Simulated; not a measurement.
## A series of single points on PtSe₂

System: PtSe₂ (C2/m, 3 atoms in the cell).
Method: DFT PBE+D3(BJ), scalar-relativistic, plane waves, PAW, PAW set soft_1, no spin polarisation.

The 5 runs differ only in the geometry, by a shift of atoms along one path in a fixed cell. The shift s is measured from run 3: Se2 moves along the Cartesian direction (0.00, 1.00, 0.00), and Se3 with it in fixed proportion. The structure derives from an entry of the Crystallography Open Database.

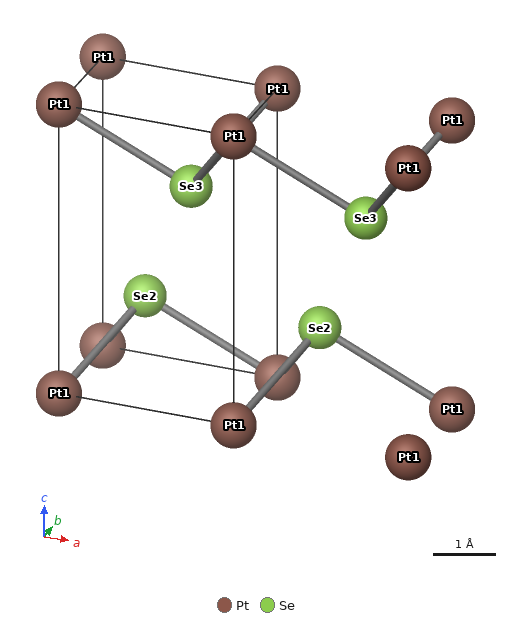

Figure 1. The structure of run 3 (ball-and-stick view of the cell of the calculation, repeated 2 × 1 × 1, seen slightly off an axis; atoms are numbered from 1 in the order of the input).

### Input of run 3
```yaml
crystal:
  lattice:
    - [3.771503115, 0.0, 0.0]
    - [-1.8857515575, 3.266217508, 0.0]
    - [0.0, 0.0, 4.8219239451]
  atoms:
    - { symbol: Pt, position: [0.0, 0.0, 0.0] }
    - { symbol: Se, position: [0.3287408651, 0.6574817303, 0.2655211092] }
    - { symbol: Se, position: [0.6712591349, 0.3425182697, 0.7344788908] }
basis:
  ecutwfc: 420
kpoints:
  mp_grid: { grid: [12, 12, 8] }
hamiltonian:
  xc: pbe
  pseudopotentials: { kind: paw, paw: { folder: soft_1 } }
  dispersion: d3bj
scf:
  occupations: { method: gaussian, width: 0.15 }
output:
  forces: true
  stress: true
  eigenvalues: true
```

Command:
```bash
dft run input.yaml --threads 1 --pin off --max-ram 2048MiB --backend cpu --events-out ev --progress --plain --runs-dir out
```

Lattice vectors (Å) and fractional positions of run 3:
```
   3.771503    0.000000    0.000000
  -1.885752    3.266218    0.000000
   0.000000    0.000000    4.821924
Pt  0.000000  0.000000  0.000000
Se  0.328741  0.657482  0.265521
Se  0.671259  0.342518  0.734479
```

Run 4 differs from it as follows:
```diff
-    - { symbol: Se, position: [0.3287408651, 0.6574817303, 0.2655211092] }
-    - { symbol: Se, position: [0.6712591349, 0.3425182697, 0.7344788908] }
+    - { symbol: Se, position: [0.3425182697, 0.6850365394, 0.2655211092] }
+    - { symbol: Se, position: [0.6574817303, 0.3149634606, 0.7344788908] }
```

### Results, with one run withheld

```tsv
run	shift s of Se2 (Å)	free energy per atom, from the lowest run given (meV)	pressure (GPa)	force along the path (eV/Å)
1	−0.0600	19.47	0.71	1.504
2	−0.0300	7.14	0.31	0.968
3	0.0000	0.00	0.08	0.465
4	0.0900	?	?	?
5	0.1200	15.36	0.66	−1.096
```

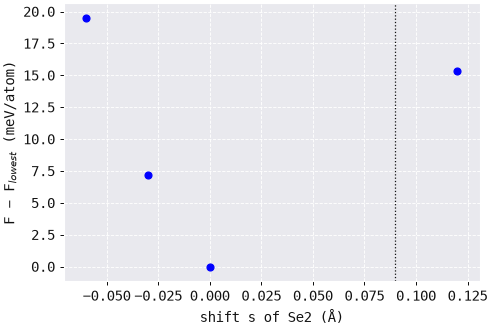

Figure 2. Free energy per atom of the runs given; the dotted line marks run 4.

Estimate the energy of run 4 from the others.

A quadratic polynomial in the coordinate, fitted to the 4 runs given, misses them by at most 0.21 meV per atom. With x = s − 0.0075, it reads F = −1.2939 − 135.9 x + 2524.5 x² (meV per atom). At run 4 it gives 4.68 meV per atom, and the run itself gives 5.91. The slope of the fit gives a force −dF/ds of −0.842 eV/Å along the path (summed over the atoms that move), and the printed forces give −0.784 eV/Å. The fit has its minimum at s = 0.0344 Å. So low a polynomial doesn't follow these energies more closely.

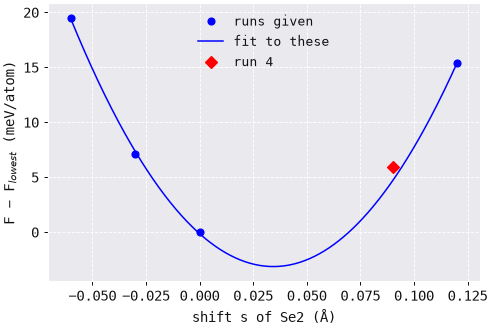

Figure 3. The fit and the withheld run.

### Output, shortened to warnings, some set-up lines, iterations and results (run 4)
```
Basis set: ecut = 420 eV, 1169 PW (Γ), exchange–correlation on 54×54×72 points (8 copies of the dense FFT grid, shifted against one another)
Symmetry: 4 space group operations
k-points: 320 of 1152
Initial density: superposition of atomic densities (chi_scale 0.1, normalization cell, long waves kept (reshape's long-wave potential 0.01 eV rms))
[...]
SCF iter   1: F=—  HF=-23465.565032 eV  |F-HF|=—  |Δ(HF+E_count)|=         —  Δρ=4.80e-2  dr2=6.67e-1  ethr=3.10e-3  ⟨swp⟩=5.2  Hψ=35077  notcnv=0
SCF iter   2: F=—  HF=-23465.466809 eV  |F-HF|=—  |Δ(HF+E_count)|=   9.82e-2  Δρ=2.48e-2  dr2=2.18e-1  ethr=1.33e-3  ⟨swp⟩=2.0  Hψ=13517  notcnv=0  defer=168
SCF iter   3: F=—  HF=-23465.430488 eV  |F-HF|=—  |Δ(HF+E_count)|=   3.63e-2  Δρ=8.21e-3  dr2=3.48e-2  ethr=4.36e-4  ⟨swp⟩=2.0  Hψ=10965  notcnv=0  defer=168
SCF iter   4: F=—  HF=-23465.425340 eV  |F-HF|=—  |Δ(HF+E_count)|=   5.15e-3  Δρ=1.57e-3  dr2=3.59e-3  ethr=6.96e-5  ⟨swp⟩=3.0  Hψ=18528  notcnv=0  defer=168
SCF iter   5: F=—  HF=-23465.425263 eV  |F-HF|=—  |Δ(HF+E_count)|=   7.64e-5  Δρ=8.05e-4  dr2=8.14e-4  ethr=7.19e-6  ⟨swp⟩=2.0  Hψ=16146  notcnv=0  defer=168
SCF iter   6: F=—  HF=-23465.425061 eV  |F-HF|=—  |Δ(HF+E_count)|=   2.02e-4  Δρ=3.01e-4  dr2=9.88e-5  ethr=1.63e-6  ⟨swp⟩=2.0  Hψ=16162  notcnv=0  defer=168
SCF iter   7: F=—  HF=-23465.425088 eV  |F-HF|=—  |Δ(HF+E_count)|=   2.63e-5  Δρ=7.67e-5  dr2=4.84e-6  ethr=1.98e-7  ⟨swp⟩=2.0  Hψ=13061  notcnv=0  defer=168
SCF iter   8: F=—  HF=-23465.425090 eV  |F-HF|=—  |Δ(HF+E_count)|=   1.84e-6  Δρ=3.35e-5  dr2=1.06e-6  ethr=9.69e-9  ⟨swp⟩=2.0  Hψ=16208  notcnv=0  defer=168
SCF iter   9: F=—  HF=-23465.425090 eV  |F-HF|=—  |Δ(HF+E_count)|=   4.44e-7  Δρ=1.26e-5  dr2=1.19e-7  ethr=2.12e-9  ⟨swp⟩=2.0  Hψ=12926  notcnv=0  defer=168
SCF iter  10: F=-23465.425090 eV  HF=-23465.425090 eV  |F-HF|=8.29e-9  |Δ(HF+E_count)|=   5.00e-8  Δρ=4.89e-6  dr2=1.32e-8  ethr=2.00e-10  ⟨swp⟩=6.7  Hψ=38538  notcnv=0
SCF 1 converged in 10 iterations: F = -23465.425090 eV  dr2 = 1.32e-8
SCF converged after 10 iterations
Free energy (F): -23465.425090 eV
Harris-Foulkes:  -23465.425090 eV  (|F-HF|=8.29e-9)
Internal energy: -23465.415900 eV  (E = F + TS)
E sigma→0 (E₀):  -23465.420495 eV
Entropy (-TS):   -0.009190 eV (-3.063 meV/atom)
Fermi energy:    13.310885 eV
--- Per-component energies (eV) ---
  E_band       = -953.820991
  E_kinetic    = 818.078577
  E_local      = -6888.578948  (includes V_loc(G=0)·N_el)
  E_nonlocal   = -503.902019
  E_hartree    = 3384.503394
  E_xc         = -403.112900
  E_vxc        = -453.031613  (∫ρ·V_xc dr)
  E_paw        = -13744.702125  (= ΣΔE_a)
  E_vpaw       = -695.395093  (= ΣTr[D̂ρ^β])
  E_aug_tail   = 0.000362  (compensation charges beyond the density's cutoff)
  E_ewald      = -6126.231571
  E_disp       = -1.470670  (pairwise vdW)
  E_smearing   = -0.009190  (= −TS)
  E_closure    = -0.000000  (closes the sum)
  Σ components = -23465.425090   (vs F -23465.425090, Δ=0.00e0)
--- Forces (eV/Å), atoms counted from 1 ---
  atom   1  Pt     0.00000000     0.00000000     0.00000000
  atom   2  Se     0.00000000    -0.39220633     0.06149152
  atom   3  Se     0.00000000     0.39220633    -0.06149152
  max |Σ_I F_I| component: 4.73e-30 eV/Å
--- Stress (GPa, compression-positive) ---
        1.330745      -0.000000      -0.000000
       -0.000000      -0.706711      -2.288746
       -0.000000      -2.288747       0.271440
  P = ⅓ Tr σ = 0.2985 GPa (2.985 kbar)
```

Notes: Spin–orbit coupling is left out, which matters for Pt.

Timing: 5 timed runs behind this (PBE+D3(BJ) single point; inputs of 3 atoms) took 32 to 39 s of wall time each (median 32 s), on one thread of Arm Neoverse V1. The hosts were shared with other jobs. The program was a development build.
